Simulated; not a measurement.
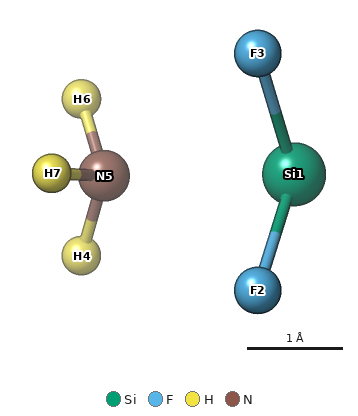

**Figure 1.** The starting structure (ball-and-stick view, seen at an oblique angle; atoms are numbered from 1 in the order of the input). Bond lengths as drawn: F–Si 1.64 Å and H–N 1.01 to 1.02 Å.

**Nudged elastic band, with input and output: SiNH$_{3}$F$_{2}$**

System: SiNH$_{3}$F$_{2}$.
Method: RKS PBE0-D4/def2-SVP.

Figures and captions count atoms from 1; the log counts them from 0 in places.

**The input**
```yaml
crystal:
  periodic: [false, false, false]
  atoms:
    - {symbol: Si, position_ang: [-0.571676, -1.149137, -0.565275]}
    - {symbol: F, position_ang: [1.022746, -1.418280, -0.838260]}
    - {symbol: F, position_ang: [-0.851133, -0.041579, -1.741888]}
    - {symbol: H, position_ang: [0.476671, 0.131275, 1.495133]}
    - {symbol: N, position_ang: [0.015047, 0.445730, 0.647940]}
    - {symbol: H, position_ang: [-0.766911, 1.040171, 0.902665]}
    - {symbol: H, position_ang: [0.675355, 0.991818, 0.099685]}
basis:
  gaussian: {orbitals: def2-SVP}
hamiltonian: {xc: pbe0, dispersion: d4}
neb:
  images: 5
  climbing: true
  max_iterations: 40
  initial_path: idpp
  final_atoms:
    - {symbol: Si, position_ang: [-0.165040, -0.597535, -0.145129]}
    - {symbol: F, position_ang: [1.113660, -1.357023, -0.696551]}
    - {symbol: F, position_ang: [-1.181198, -0.582883, -1.368663]}
    - {symbol: H, position_ang: [-0.808374, -1.350976, 0.940742]}
    - {symbol: N, position_ang: [0.320618, 0.925169, 0.385121]}
    - {symbol: H, position_ang: [-0.245773, 1.465139, 1.017190]}
    - {symbol: H, position_ang: [0.966206, 1.498108, -0.132708]}
```

Machine: 2 threads of Arm Neoverse V1, 23 GiB of memory available, shared host.

Launch command:
```bash
dft run in.yaml --threads 2 --pin off --events-out ev --progress --plain --max-ram 4352MiB
```

**Log**
```
Functional definition: PBE0
  name "PBE0"
  cite "Adamo & Barone, J. Chem. Phys. 110, 6158 (1999) doi:10.1063/1.478522"
  cite "Perdew, Burke & Ernzerhof, Phys. Rev. Lett. 77, 3865 (1996) doi:10.1103/PhysRevLett.77.3865"
  parent pbe
  parameter a = 0.25
  parameter kappa = 0.804
  parameter beta = 0.06672455060314922
  exchange = (1 - a)*pbe_x(kappa = kappa, mu = beta*pi^2/3) + a*exact_x
  correlation = pbe_c(beta = beta)
767 factors; integrals over basis functions are off by at most 4.3e-4 eV
mean field evaluation 1: about -14829.6881 eV, gradient 5.6e1 eV
mean field evaluation 2: about -14825.4825 eV, gradient 7.5e1 eV
mean field evaluation 4: about -14834.9411 eV, gradient 2.1e0 eV
mean field evaluation 8: about -14834.9612 eV, gradient 3.6e-2 eV
mean field -14834.96117379 eV, -545.1747676391 hartree, gradient 6.2e-5 eV, S^2 0.000000; 0 other end points of the search recorded, 0 dependent functions left out
the calculation of the forces begins
reference -14834.96119634 eV, -545.1747684675 hartree; 21, 21 occupied and 54, 54 virtual orbitals, 767 factors
767 factors; integrals over basis functions are off by at most 8.6e-4 eV
mean field evaluation 16: about -14825.7107 eV, gradient 7.5e1 eV
mean field -14836.15169010 eV, -545.2185183065 hartree, gradient 1.8e-5 eV, S^2 0.000000; 0 other end points of the search recorded, 0 dependent functions left out
[... from here on the field's lines of each further geometry are left out, up to the last ...]
WARN: NEB end point (image 0): max|allowed force component| = 6.237e-1 eV/Å (the criterion of neb.relax_end_points is 1.000e-2). That is over neb.f_tol: it is no minimum, so the barrier can be far off. Relax it first
WARN: NEB end point (image 6): max|allowed force component| = 9.153e-1 eV/Å (the criterion of neb.relax_end_points is 1.000e-2). That is over neb.f_tol: it is no minimum, so the barrier can be far off. Relax it first
NEB iter   1: max|band force component| = 6.871e0 eV/Å  barrier→ = 2.8128 eV  barrier← = 4.0008 eV  Δτ_max = 0.2000 Å  (170 SCF iters)
NEB iter   2: max|band force component| = 3.049e0 eV/Å  barrier→ = 1.9157 eV  barrier← = 3.1037 eV  Δτ_max = 0.2000 Å  (140 SCF iters)
NEB iter   3: max|band force component| = 4.211e0 eV/Å  barrier→ = 1.8892 eV  barrier← = 3.0772 eV  Δτ_max = 0.0990 Å  (137 SCF iters)
NEB iter   4: max|band force component| = 9.024e-1 eV/Å  barrier→ = 1.8809 eV  barrier← = 3.0690 eV  Δτ_max = 0.0870 Å  (136 SCF iters)
NEB iter   5: max|band force component| = 9.488e-1 eV/Å  barrier→ = 1.9418 eV  barrier← = 3.1299 eV  Δτ_max = 0.0436 Å  (136 SCF iters)
NEB iter   6: max|band force component| = 3.202e-1 eV/Å  barrier→ = 1.9294 eV  barrier← = 3.1175 eV  CI = image 3  Δτ_max = 0.0857 Å  (136 SCF iters)
NEB iter   7: max|band force component| = 1.834e-1 eV/Å  barrier→ = 1.9231 eV  barrier← = 3.1111 eV  CI = image 3  Δτ_max = 0.0725 Å  (133 SCF iters)
NEB iter   8: max|band force component| = 1.040e-1 eV/Å  barrier→ = 1.9211 eV  barrier← = 3.1092 eV  CI = image 3  Δτ_max = 0.0464 Å  (138 SCF iters)
NEB iter   9: max|band force component| = 6.966e-2 eV/Å  barrier→ = 1.9199 eV  barrier← = 3.1079 eV  CI = image 3  Δτ_max = 0.0602 Å  (129 SCF iters)
NEB iter  10: max|band force component| = 7.045e-2 eV/Å  barrier→ = 1.9193 eV  barrier← = 3.1074 eV  CI = image 3  Δτ_max = 0.0234 Å  (129 SCF iters)
NEB iter  11: max|band force component| = 6.623e-2 eV/Å  barrier→ = 1.9192 eV  barrier← = 3.1072 eV  CI = image 3  Δτ_max = 0.0180 Å  (120 SCF iters)
the calculation of the forces begins
reference -14836.14719987 eV, -545.2183532934 hartree; 21, 21 occupied and 54, 54 virtual orbitals, 767 factors
these checks for a lower state are left out or cut short: stability, starts, cluster_reference, orbital_swaps, neighbouring_geometries, increment
767 factors; integrals over basis functions are off by at most 8.6e-4 eV
mean field -14836.14994009 eV, -545.2184539947 hartree, gradient 1.3e-6 eV, S^2 0.000000; 0 other end points of the search recorded, 0 dependent functions left out
the calculation of the forces begins
reference -14836.14996071 eV, -545.2184547523 hartree; 21, 21 occupied and 54, 54 virtual orbitals, 767 factors
NEB iter  12: max|band force component| = 2.051e-2 eV/Å  barrier→ = 1.9191 eV  barrier← = 3.1072 eV  CI = image 3  CI's point: of a kind that is not told: the force calls were inconclusive, a negative curvature could not be distinguished from the path's own, the only one lies far off the path, or fixed occupations may fill a level only in part  Δτ_max = 0.0000 Å  (1075 SCF iters)
```

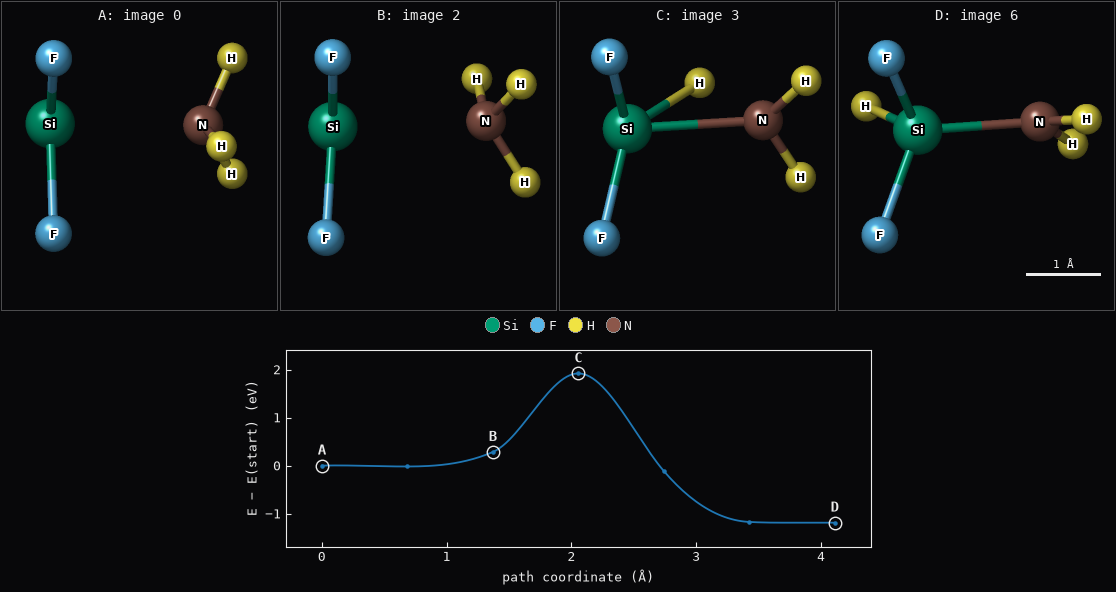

**Figure 2.** Images of the last band (counted from 0; ball-and-stick, seen at a tilt) above the energy along the path; the line is a cubic interpolation that uses the forces. The highest image is number 3, 1.919 eV above the start and 3.107 eV above the end (the climbing image); the end lies 1.188 eV below the start. The path is 4.11 Å long. The band converged in 12 iterations. The end points carry forces over 0.1 eV/Å, so they aren't fully relaxed minima and the barriers are approximate.

```
Total energy: -14833.13621543 eV, -545.1077016562 hartree
Atom 0 at    -0.275262    -0.929877    -0.285324 Å, force     0.000623    -0.000479    -0.004098 eV/Å
Atom 1 at     1.176045    -1.268147    -0.944081 Å, force     0.000396    -0.000463    -0.000928 eV/Å
Atom 2 at    -1.246955    -0.627758    -1.556912 Å, force     0.001696    -0.001873     0.002688 eV/Å
Atom 3 at    -0.194081    -0.443883     1.254957 Å, force     0.000996     0.000119    -0.000362 eV/Å
Atom 4 at     0.129199     0.711283     0.482826 Å, force    -0.007968     0.001185     0.002345 eV/Å
Atom 5 at    -0.627774     1.380148     0.631170 Å, force     0.002344     0.003832     0.000562 eV/Å
Atom 6 at     1.038927     1.178231     0.417363 Å, force     0.001913    -0.002322    -0.000208 eV/Å
Dipole moment:     0.037757     0.568468     0.452589 e Å
```

**The last band as extended XYZ (Å, eV, eV/Å)**
```
7
Properties=species:S:1:pos:R:3:forces:R:3 image=0 energy=-14835.05534
Si   -0.5717   -1.1491   -0.5653   -0.5943  -0.4920   0.4828
F     1.0227   -1.4183   -0.8383    0.6237  -0.0580  -0.0905
F    -0.8511   -0.0416   -1.7419   -0.0790   0.4581  -0.4293
H     0.4767    0.1313    1.4951    0.1365  -0.0478   0.2308
N     0.0150    0.4457    0.6479   -0.0748  -0.1968  -0.1449
H    -0.7669    1.0402    0.9027   -0.1830   0.1858   0.0786
H     0.6754    0.9918    0.0997    0.1709   0.1507  -0.1274
7
Properties=species:S:1:pos:R:3:forces:R:3 image=1 energy=-14835.07388
Si   -0.4432   -1.2433   -0.5406   -0.0003  -0.0014   0.0002
F     1.1548   -1.1995   -1.0017    0.0001   0.0000   0.0006
F    -1.0431   -0.1390   -1.6278    0.0012   0.0031  -0.0005
H     0.1883    0.2278    1.6533    0.0020   0.0026   0.0021
N     0.0102    0.4217    0.6675   -0.0009  -0.0023   0.0002
H    -0.7286    1.1232    0.5960   -0.0011  -0.0011  -0.0003
H     0.8618    0.8091    0.2532   -0.0010  -0.0009  -0.0022
7
Properties=species:S:1:pos:R:3:forces:R:3 image=2 energy=-14834.77276
Si   -0.3550   -1.1995   -0.4487   -0.1576  -0.5221  -0.2565
F     1.1964   -1.1832   -1.0204    0.0237   0.1205  -0.1121
F    -1.1803   -0.4707   -1.6695    0.0915   0.2126  -0.1525
H    -0.0218   -0.0247    1.4237    0.3558   0.8438   0.3481
N     0.0501    0.5707    0.5893   -0.1393  -0.2329   0.1581
H    -0.6638    1.3009    0.6346   -0.0587  -0.1220  -0.0443
H     0.9746    1.0065    0.4911   -0.1154  -0.3000   0.0592
7
Properties=species:S:1:pos:R:3:forces:R:3 image=3 energy=-14833.13619
Si   -0.2753   -0.9299   -0.2853    0.0006  -0.0005  -0.0041
F     1.1760   -1.2681   -0.9441    0.0004  -0.0005  -0.0009
F    -1.2470   -0.6278   -1.5569    0.0017  -0.0019   0.0027
H    -0.1941   -0.4439    1.2550    0.0010   0.0001  -0.0004
N     0.1292    0.7113    0.4828   -0.0080   0.0012   0.0023
H    -0.6278    1.3801    0.6312    0.0023   0.0038   0.0006
H     1.0389    1.1782    0.4174    0.0019  -0.0023  -0.0002
7
Properties=species:S:1:pos:R:3:forces:R:3 image=4 energy=-14835.16541
Si   -0.1786   -0.6810   -0.2083    0.5336   1.2166   0.2237
F     1.1276   -1.3557   -0.8683   -0.0845  -0.2290   0.2786
F    -1.2910   -0.7305   -1.3864   -0.0597  -0.3780   0.6458
H    -0.3918   -0.8723    1.2370   -1.0150  -2.2475  -0.1423
N     0.1854    0.9032    0.2520    0.1938   0.8891  -1.0110
H    -0.5636    1.4604    0.6371    0.1783   0.2697   0.1655
H     1.1120    1.2758    0.3370    0.2534   0.4791  -0.1602
7
Properties=species:S:1:pos:R:3:forces:R:3 image=5 energy=-14836.22775
Si   -0.1702   -0.6107   -0.0945   -0.0060   0.0332   0.0300
F     1.1300   -1.3427   -0.7041    0.0164   0.0277   0.0405
F    -1.3566   -0.7692   -1.1777    0.0061  -0.0167   0.0577
H    -0.6119   -1.3065    1.1294   -0.0743  -0.1651  -0.0559
N     0.2316    1.0147    0.1494   -0.0007   0.0162  -0.0056
H    -0.4065    1.6625    0.5927    0.0476   0.0690  -0.0071
H     1.1837    1.3520    0.1048    0.0110   0.0358  -0.0598
7
Properties=species:S:1:pos:R:3:forces:R:3 image=6 energy=-14836.24337
Si   -0.1594   -0.6159   -0.0251   -0.1797   0.3477   0.9153
F     1.1090   -1.4495   -0.4857    0.8385  -0.5482  -0.3114
F    -1.2275   -0.8388   -1.1823   -0.6919  -0.1352  -0.7684
H    -0.7403   -1.1633    1.2093   -0.0584  -0.0386   0.1173
N     0.3187    0.9839    0.1933    0.0534   0.0228   0.0683
H    -0.2304    1.6248    0.7407   -0.1521   0.2059   0.1813
H     0.9300    1.4588   -0.4502    0.1902   0.1457  -0.2025
```

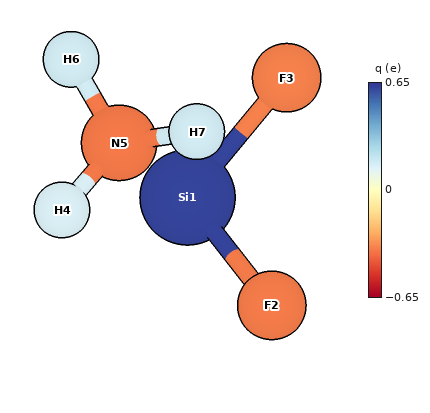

**Figure 3.** Mulliken charges, as the colour of each atom (ball-and-stick view, seen at a tilt; atoms are numbered from 1 in the order of the input). By element: Si +0.61, F −0.36 to −0.35, H +0.14 to +0.16 and N −0.36 e.

**Results in brief**

| quantity | value |
| --- | --- |
| outcome | converged |
| highest image above the start | 1.919 eV |
| highest image above the end | 3.107 eV |
| dipole moment (one image of the band) | 3.49 D |
| wall time | 1.9 min (CPU time 3.6 min) |
| peak memory | 0.39 GiB |
